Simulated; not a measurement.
**Magnetic state of GdGe2Rh2 from several starts**

Aim: find out whether GdGe2Rh2 carries moments, and which collinear order costs least.

Method: PBE with U = 6 eV on Gd f; plane-wave spin-polarised DFT, collinear, default PAW files, self-consistent single point.

### Step 1. The starting structure

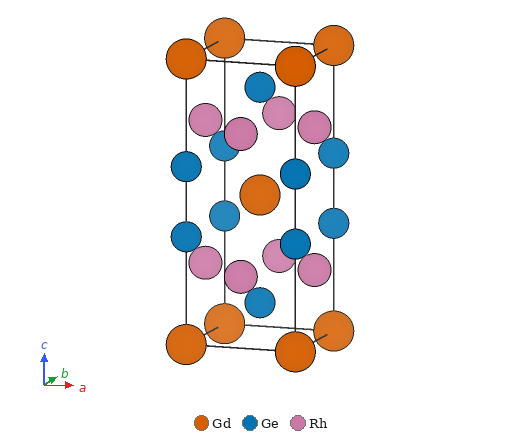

Start, viewed slightly off an axis; gadolinium orange, germanium blue, rhodium pink. This picture shows the conventional cell, with its axes. Some periodic images of atoms are drawn too.

As a file:

```cif
data_structure
_symmetry_space_group_name_H-M 'P 1'
_symmetry_Int_Tables_number 1
_cell_length_a 5.9462
_cell_length_b 5.9462
_cell_length_c 5.9462
_cell_angle_alpha 139.449
_cell_angle_beta 139.449
_cell_angle_gamma 58.691
_cell_volume 88.03
loop_
_atom_site_label
_atom_site_type_symbol
_atom_site_fract_x
_atom_site_fract_y
_atom_site_fract_z
_atom_site_occupancy
Gd1 Gd 0.00000 0.00000 0.00000 1
Ge2 Ge 0.62270 0.62270 0.00000 1
Ge3 Ge 0.37730 0.37730 0.00000 1
Rh4 Rh 0.75000 0.25000 0.50000 1
Rh5 Rh 0.25000 0.75000 0.50000 1
```

### Step 2. Start 1: ferro +

The first start has every moment pointing the same way.

Contents of input.yaml:

```yaml
crystal:
  lattice:
    - [-2.06055207, 2.06055207, 5.18318019]
    - [2.06055207, -2.06055207, 5.18318019]
    - [2.06055207, 2.06055207, -5.18318019]
  atoms:
    - { symbol: Gd, position: [0.0, 0.0, 0.0], spin: 7.0 }
    - { symbol: Ge, position: [0.62270181, 0.62270181, 0.0] }
    - { symbol: Ge, position: [0.37729819, 0.37729819, 0.0] }
    - { symbol: Rh, position: [0.75, 0.25, 0.5] }
    - { symbol: Rh, position: [0.25, 0.75, 0.5] }
magnetization:
  spin_polarized: true
kpoints:
  mp_grid: { grid: [12, 12, 12] }
hamiltonian:
  xc: pbe
  hubbard:
    sites: [{ species: Gd, l: f, u_eff: 6.0 }]
    projectors: ortho-atomic
scf:
  occupations: { method: fermi_dirac, width: 0.1 }
checkpoint:
  write: ground.run
  compress: false
  write_wavefunctions: false
  write_every: 100000
```

Command:

```bash
$ dft run input.yaml --threads 4 --pin off --max-ram 8192MiB --backend cpu --events-out ev --progress --plain --runs-dir out
```

Numbers of over 12 decimals in the logs are rounded to 6 here.

Output:

```text
basis.fft_grid_basis auto: the FFT boxes are laid along the combinations [[1, 0, 1], [0, 1, 1], [0, 0, 1]] of the cell's own vectors, 4.121, 4.121 and 5.946 Å long. The dense box has 30×30×40 points. Along the cell's own vectors, as sized, it would have 40×40×40, 1.78 times as many. Of the 16 symmetry operations that the crystal satisfies within crystal.symmetry.tolerance (time reversal apart; of a slab, those that k [...]
Engine: dft, aarch64-unknown-linux-gnu
Pseudopotentials: kind: paw
Pseudopotential: Gd, paw, valence charge 18, recommended cutoff 420 eV (normal), Gd.paw
Pseudopotential: Ge, paw, valence charge 14, recommended cutoff 420 eV (normal), Ge.paw
Pseudopotential: Rh, paw, valence charge 17, recommended cutoff 420 eV (normal), Rh.paw
Functional definition: PBE
  parameter kappa = 0.804
  parameter beta = 0.066725
  exchange = pbe_x(kappa = kappa, mu = beta*pi^2/3)
  correlation = pbe_c(beta = beta)
Crystal: 5 atoms, lattice volume = 88.029 Å³
Basis set: ecut = 420 eV, 1693 PW (Γ), FFT grids on a1+a3, a2+a3, a3
Bands: 53, of which v1, the nominal top of the filled ones, is band 40 counted from 1 (39 counted from 0)
Symmetry: 16 space group operations
Space group: I4/mmm (ITA 139), of the structure as read, at distance tolerance 4.4e-5 Å
Magnetic group: BNS 139.531 (UNI 1191), of the structure as read, at distance tolerance 4.4e-5 Å
k-points: 163 of 1728
Non-local potential: Gd, projectors of the file, l = 0: 3, l = 1: 2, l = 2: 2, l = 3: 3
Non-local potential: Ge, projectors of the file, l = 0: 2, l = 1: 2, l = 2: 3, l = 3: 1
Non-local potential: Rh, projectors of the file, l = 0: 3, l = 1: 2, l = 2: 2, l = 3: 1
PAW form: soft (Blöchl's): semilocal exchange-correlation on the pseudo side does not see the compensation charge
PAW one-centre angular grid: Gd, 590 points (default); XC on 64 Gauss nodes
PAW one-centre angular grid: Ge, 590 points (default); XC on 64 Gauss nodes
PAW one-centre angular grid: Rh, 590 points (default); XC on 64 Gauss nodes
Initial density: superposition of atomic densities (chi_scale 0.1, normalization cell, long waves kept (reshape's long-wave potential 0.00 eV rms))
Starting moments: Σ|m| = 7 μB on 1 of 5 sites
Initial wavefunctions: pseudopotential atomic-orbital guess
Functional: x = pbe(κ = 0.804, μ = 0.219515), c = pbe(β = 0.066725)
SCF iter   1: F=—  HF=-30736.171609 eV  |F-HF|=—  |Δ(HF+E_count)|=         —  Δρ=7.77e-2 (↑7.77e-2 ↓7.56e-2)  dr2=3.56e1  dr2_m=1.44e-1  M=7.084 μB ∫|m|=7.199 μB  β_m=0.30  ethr=3.10e-3  ⟨swp⟩=6.1  Hψ=57032  notcnv=0  defer=2
Mixer restart at iter 1: flushing history
preconditioner: auto → Kerker (q_TF=auto, 2.685 Å⁻¹)  [metal: Δε(μ)=0.009 eV  Ē_g=15.030 eV  σ=0.100 eV  W_gap=0.02  n_scr=32 (ndim 8)  ℏωp=31.2 eV  f_vac=0.000  D(μ)=4.42/eV (n_scr^D=32)]
spin=Collinear: Kerker preconditioning applied to the charge; magnetization (m = ρ↑ − ρ↓) channel mixes plain (no charge-response kernel on spin).
SCF iter   2: F=—  HF=-30731.934168 eV  |F-HF|=—  |Δ(HF+E_count)|=    4.24e0  Δρ=3.11e-2 (↑2.81e-2 ↓3.11e-2)  dr2=3.54e0  dr2_m=1.41e-1  M=7.103 μB ∫|m|=7.180 μB  β_m=0.36  ethr=3.10e-3  ⟨swp⟩=3.0  Hψ=38304  notcnv=0  defer=298
SCF iter   3: F=—  HF=-30731.676792 eV  |F-HF|=—  |Δ(HF+E_count)|=   2.57e-1  Δρ=1.87e-2 (↑1.23e-2 ↓1.87e-2)  dr2=3.23e-1  dr2_m=1.01e-1  M=7.175 μB ∫|m|=7.235 μB  β_m=0.68  ethr=3.10e-3  ⟨swp⟩=2.3  Hψ=25598  notcnv=0  defer=478
SCF iter   4: F=—  HF=-30732.208765 eV  |F-HF|=—  |Δ(HF+E_count)|=   5.32e-1  Δρ=5.51e-3 (↑3.90e-3 ↓5.51e-3)  dr2=8.32e-2  dr2_m=8.04e-4  M=7.239 μB ∫|m|=7.307 μB  β_m=0.65  ethr=4.04e-4  ⟨swp⟩=2.0  Hψ=34872  notcnv=0  defer=561
SCF iter   5: F=—  HF=-30732.204770 eV  |F-HF|=—  |Δ(HF+E_count)|=   4.00e-3  Δρ=1.74e-3 (↑1.74e-3 ↓1.27e-3)  dr2=1.25e-2  dr2_m=9.44e-5  M=7.249 μB ∫|m|=7.322 μB  β_m=0.81  ethr=1.04e-4  ⟨swp⟩=2.5  Hψ=31939  notcnv=0  defer=565
SCF iter   6: F=—  HF=-30732.201284 eV  |F-HF|=—  |Δ(HF+E_count)|=   3.49e-3  Δρ=8.16e-4 (↑4.90e-4 ↓8.16e-4)  dr2=2.13e-3  dr2_m=3.83e-5  M=7.250 μB ∫|m|=7.324 μB  β_m=0.80  ethr=1.57e-5  ⟨swp⟩=2.0  Hψ=27000  notcnv=0  defer=563
SCF iter   7: F=—  HF=-30732.200856 eV  |F-HF|=—  |Δ(HF+E_count)|=   4.29e-4  Δρ=2.05e-4 (↑1.70e-4 ↓2.05e-4)  dr2=1.54e-4  dr2_m=1.25e-6  M=7.253 μB ∫|m|=7.328 μB  β_m=0.90  ethr=2.66e-6  ⟨swp⟩=2.0  Hψ=29309  notcnv=0  defer=565
SCF iter   8: F=—  HF=-30732.200888 eV  |F-HF|=—  |Δ(HF+E_count)|=   3.17e-5  Δρ=1.11e-4 (↑1.04e-4 ↓1.11e-4)  dr2=3.25e-5  dr2_m=7.50e-7  M=7.254 μB ∫|m|=7.330 μB  β_m=0.76  ethr=1.92e-7  ⟨swp⟩=2.0  Hψ=27644  notcnv=0  defer=565
SCF iter   9: F=—  HF=-30732.200866 eV  |F-HF|=—  |Δ(HF+E_count)|=   2.14e-5  Δρ=5.01e-5 (↑4.74e-5 ↓5.01e-5)  dr2=5.97e-6  dr2_m=7.84e-8  M=7.255 μB ∫|m|=7.330 μB  β_m=0.85  ethr=4.06e-8  ⟨swp⟩=2.0  Hψ=27687  notcnv=0  defer=565
SCF iter  10: F=—  HF=-30732.200865 eV  |F-HF|=—  |Δ(HF+E_count)|=   1.09e-6  Δρ=1.39e-5 (↑1.11e-5 ↓1.39e-5)  dr2=1.01e-6  dr2_m=3.33e-8  M=7.255 μB ∫|m|=7.330 μB  β_m=0.92  ethr=7.47e-9  ⟨swp⟩=2.0  Hψ=24435  notcnv=0  defer=565
SCF iter  11: F=—  HF=-30732.200865 eV  |F-HF|=—  |Δ(HF+E_count)|=   3.21e-8  Δρ=8.58e-6 (↑8.58e-6 ↓8.40e-6)  dr2=2.86e-7  dr2_m=8.96e-10  M=7.255 μB ∫|m|=7.330 μB  β_m=0.84  ethr=1.26e-9  ⟨swp⟩=2.0  Hψ=27792  notcnv=0  defer=565
SCF iter  12: F=-30732.200865 eV  HF=-30732.200865 eV  |F-HF|=6.50e-8  |Δ(HF+E_count)|=   4.23e-8  Δρ=3.47e-6 (↑3.45e-6 ↓3.47e-6)  dr2=8.17e-8  dr2_m=2.71e-11  M=7.255 μB ∫|m|=7.330 μB  ethr=1.25e-10  ⟨swp⟩=1.7  Hψ=50031  notcnv=0
SCF 1 converged in 12 iterations: F = -30732.200865 eV  dr2 = 8.17e-8
  greatest PAW one-centre occupation: 1.000 electrons in one spin orbital (limit 2), on the Rh atom at site 4 (counted from 0), in its partial waves of l = 0
SCF converged after 12 iterations
Magnetization: 7.2546 μB (43.6273 up, 36.3727 down)
Absolute magnetization: 7.3282 μB (∫|ρ↑−ρ↓|, with the PAW one-centre terms)
Spin contamination: 0.0587 ħ² per cell (⟨S²⟩ above its minimum at these occupations)
Per-site moments (μB) at R_I (Å): [(7.115385, 1.311572), (-0.00681193, 1.009342), (-0.00681193, 1.009342), (0.00484504, 1.009342), (0.00484504, 1.009342)]
Free energy (F): -30732.200865 eV
Harris-Foulkes:  -30732.200865 eV  (|F-HF|=6.50e-8)
Internal energy: -30732.121353 eV  (E = F + TS)
E sigma→0 (E₀):  -30732.161109 eV
Entropy (-TS):   -0.079512 eV (-15.902 meV/atom)
Fermi energy:    16.593900 eV
--- Per-component energies (eV) ---
  E_band       = -424.793507
  E_kinetic    = 1782.956886
  E_local      = -9928.523726  (includes V_loc(G=0)·N_el)
  E_nonlocal   = 1833.438435
  E_hartree    = 4064.201592
  E_xc         = -833.306951
  E_vxc        = -946.176648  (∫ρ·V_xc dr)
  E_hubbard    = 0.098463  (on-site DFT+U / exact-exchange correction)
  E_vhub       = -20.860746  (the Hubbard potential's part of the band-sum identity)
  E_paw        = -17663.817317  (= ΣΔE_a)
  E_vpaw       = -1274.049812  (= ΣTr[D̂ρ^β])
  E_aug_tail   = 0.002498  (compensation charges beyond the density's cutoff)
  E_ewald      = -9987.171232
  E_smearing   = -0.079512  (= −TS)
  E_closure    = 0.000000  (closes the sum)
  Σ components = -30732.200865   (vs F -30732.200865, Δ=0.00e0)
Occupation matrices written to <dir>
```

Wall time 37 s (4 threads of Arm Neoverse V1, shared host); peak memory 1.5 GiB; 2.4 min of CPU time.

Site moment by atom:

```
atom  site moment (μB)
 Gd1              7.12
 Ge2             -0.01
 Ge3             -0.01
 Rh4              0.00
 Rh5              0.00
```

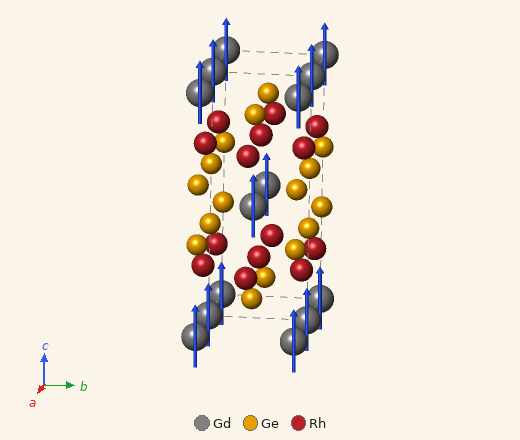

Site moment as arrows, the longest 7.12 μB. Up and down stand for the sign. Arrows give size and sign along the axis of quantisation, drawn up and down the page. 2×1×1 conventional cells are drawn. Some periodic images of atoms are drawn too.

The run ends ferromagnetic, with moments up to 7.12 μB.

### Step 3. Start 2: antiferro q=(0,0,1/2) +−

Wavevectors q are in fractions of the reciprocal vectors of the first cell as typed.

Opposed moments come next; the k mesh has the same density, so that energies compare.

The cell is doubled to 10 atoms to hold this order.

input.yaml, the sections that differ from step 2:

```yaml
crystal:
  lattice:
    - [-2.06055207, 2.06055207, 5.18318019]
    - [2.06055207, -2.06055207, 5.18318019]
    - [4.12110414, 4.12110414, -10.36636038]
  atoms:
    - { symbol: Gd, position: [0.0, 0.0, 0.0], spin: 7.0 }
    - { symbol: Gd, position: [0.0, 0.0, 0.5], spin: -7.0 }
    - { symbol: Ge, position: [0.62270181, 0.62270181, 0.0] }
    - { symbol: Ge, position: [0.62270181, 0.62270181, 0.5] }
    - { symbol: Ge, position: [0.37729819, 0.37729819, 0.0] }
    - { symbol: Ge, position: [0.37729819, 0.37729819, 0.5] }
    - { symbol: Rh, position: [0.75, 0.25, 0.25] }
    - { symbol: Rh, position: [0.75, 0.25, 0.75] }
    - { symbol: Rh, position: [0.25, 0.75, 0.25] }
    - { symbol: Rh, position: [0.25, 0.75, 0.75] }
kpoints:
  mp_grid: { grid: [12, 12, 6] }
# magnetization, hamiltonian, scf, checkpoint: as in step 2
```

Output:

```text
[...]
Crystal: 10 atoms, lattice volume = 176.057 Å³
Basis set: ecut = 420 eV, 3419 PW (Γ), FFT grids on a1+a2+a3, a2, −a1+a2
Bands: 105, of which v1, the nominal top of the filled ones, is band 80 counted from 1 (79 counted from 0)
Symmetry: 8 space group operations
[...]
k-points: 154 of 864
[...]
Starting moments: Σ|m| = 14 μB on 2 of 10 sites
Starting magnetic order: antiferromagnet; a translation exchanges its spin sublattices: spin-degenerate at every k-point
[...]
SCF iter   1: F=—  HF=-61472.378746 eV  |F-HF|=—  |Δ(HF+E_count)|=         —  Δρ=7.67e-2 (↑7.67e-2 ↓7.67e-2)  dr2=7.13e1  dr2_m=3.00e-1  M=0.000 μB ∫|m|=14.609 μB  β_m=0.30  ethr=3.10e-3  ⟨swp⟩=5.8  Hψ=54260  notcnv=0  defer=123
[...]
SCF iter  13: F=-61464.412011 eV  HF=-61464.412011 eV  |F-HF|=1.14e-8  |Δ(HF+E_count)|=   8.60e-9  Δρ=1.02e-6 (↑1.02e-6 ↓1.02e-6)  dr2=1.60e-8  dr2_m=3.02e-11  M=0.000 μB ∫|m|=14.755 μB  ethr=6.25e-11  ⟨swp⟩=2.1  Hψ=29065  notcnv=0
SCF 1 converged in 13 iterations: F = -61464.412011 eV  dr2 = 1.60e-8
[...]
SCF converged after 13 iterations
Magnetization: 0.0000 μB (80.0000 up, 80.0000 down)
Absolute magnetization: 14.7562 μB (∫|ρ↑−ρ↓|, with the PAW one-centre terms)
[...]
Per-site moments (μB) at R_I (Å): [(7.127302, 1.311572), (-7.127302, 1.311572), (4.593682807849476e-5, 1.009342), (-4.593682807833116e-5, 1.009342), (4.5936828078275575e-5, 1.009342), (-4.593682807833151e-5, 1.009342), (-5.907735846254544e-17, 1.009342), (1.9739530426777583e-17, 1.009342), (5.397329012362374e-17, 1.009342), (-3.10771723048948e-17, 1.009342)]
Free energy (F): -61464.412011 eV
[...]
Internal energy: -61464.260028 eV  (E = F + TS)
E sigma→0 (E₀):  -61464.336020 eV
Entropy (-TS):   -0.151983 eV (-15.198 meV/atom)
Fermi energy:    16.589473 eV
[...]
Occupation matrices written to <dir>
```

Elapsed: 2.3 min, on 4 threads; peak memory 4.2 GiB; 8.8 min of CPU time.

Site moment by atom:

```
atom  site moment (μB)
 Gd1              7.13
 Gd2             -7.13
 Ge3              0.00
 Ge4              0.00
 Ge5              0.00
 Ge6              0.00
 Rh7              0.00
 Rh8              0.00
 Rh9              0.00
Rh10              0.00
```

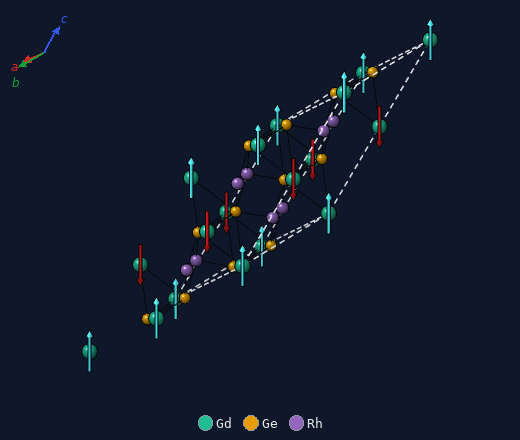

Site moment as arrows, the longest 7.13 μB. Up and down stand for the sign. Arrows give size and sign along the axis of quantisation, drawn up and down the page. The two directions have two colours. Bonds to atoms that aren't drawn are left out. 1×2×1 cells are drawn. Some periodic images of atoms are drawn too.

The run ends antiferromagnetic, with moments up to 7.13 μB, 1.03 meV an atom below the first run in free energy.

### Step 4. Start 3: antiferro q=(0,1/2,0) +−

A self-consistent run from these starting moments shows which magnetic state they lead to.

The cell is doubled to 10 atoms to hold this order.

This run holds the same structure in another cell (b 5.946 → 11.892 Å, c 11.892 → 5.946 Å).

input.yaml, the sections that differ from step 3:

```yaml
crystal:
  lattice:
    - [-2.06055207, 2.06055207, 5.18318019]
    - [4.12110414, -4.12110414, 10.36636038]
    - [2.06055207, 2.06055207, -5.18318019]
  atoms:
    - { symbol: Gd, position: [0.0, 0.0, 0.0], spin: 7.0 }
    - { symbol: Gd, position: [0.0, 0.5, 0.0], spin: -7.0 }
    - { symbol: Ge, position: [0.62270181, 0.311350905, 0.0] }
    - { symbol: Ge, position: [0.62270181, 0.811350905, 0.0] }
    - { symbol: Ge, position: [0.37729819, 0.188649095, 0.0] }
    - { symbol: Ge, position: [0.37729819, 0.688649095, 0.0] }
    - { symbol: Rh, position: [0.75, 0.125, 0.5] }
    - { symbol: Rh, position: [0.75, 0.625, 0.5] }
    - { symbol: Rh, position: [0.25, 0.375, 0.5] }
    - { symbol: Rh, position: [0.25, 0.875, 0.5] }
kpoints:
  mp_grid: { grid: [12, 6, 12] }
# magnetization, hamiltonian, scf, checkpoint: as in step 3
```

Output:

```text
[...]
Crystal: 10 atoms, lattice volume = 176.057 Å³
Basis set: ecut = 420 eV, 3421 PW (Γ), FFT grids on a1+a3, a2+2a3, a3
Bands: 105, of which v1, the nominal top of the filled ones, is band 80 counted from 1 (79 counted from 0)
Symmetry: 4 space group operations
[...]
k-points: 242 of 864
[...]
Starting moments: Σ|m| = 14 μB on 2 of 10 sites
[...]
Free energy (F): -61464.399280 eV
[...]
Internal energy: -61464.235832 eV  (E = F + TS)
E sigma→0 (E₀):  -61464.317556 eV
Entropy (-TS):   -0.163449 eV (-16.345 meV/atom)
Fermi energy:    16.591022 eV
[...]
Occupation matrices written to <dir>
[key lines of the parts left out:]
SCF converged after 13 iterations
Magnetization: 0.0000 μB (80.0000 up, 80.0000 down)
```

It took 3.7 min on 4 threads; peak memory 5.8 GiB.

(Part 1 of 2 ends here.)

[Logs and program files are shortened in this print: banners, set-up blocks, solver, clock and traceback lines can be left out without a mark of their own.]

[Logs are printed without paths, hosts, clocks, repeated set-up lines and the standing remarks that a program may print on its own settings, such as how far it seeks lower states.]

[Hosts, paths, dates, database ids (printed as entryN), source tags and the programs' standing remarks are cut or masked in the printed files.]

[Where a cell is said to come from a database of computed structures, the database is the Materials Project.]
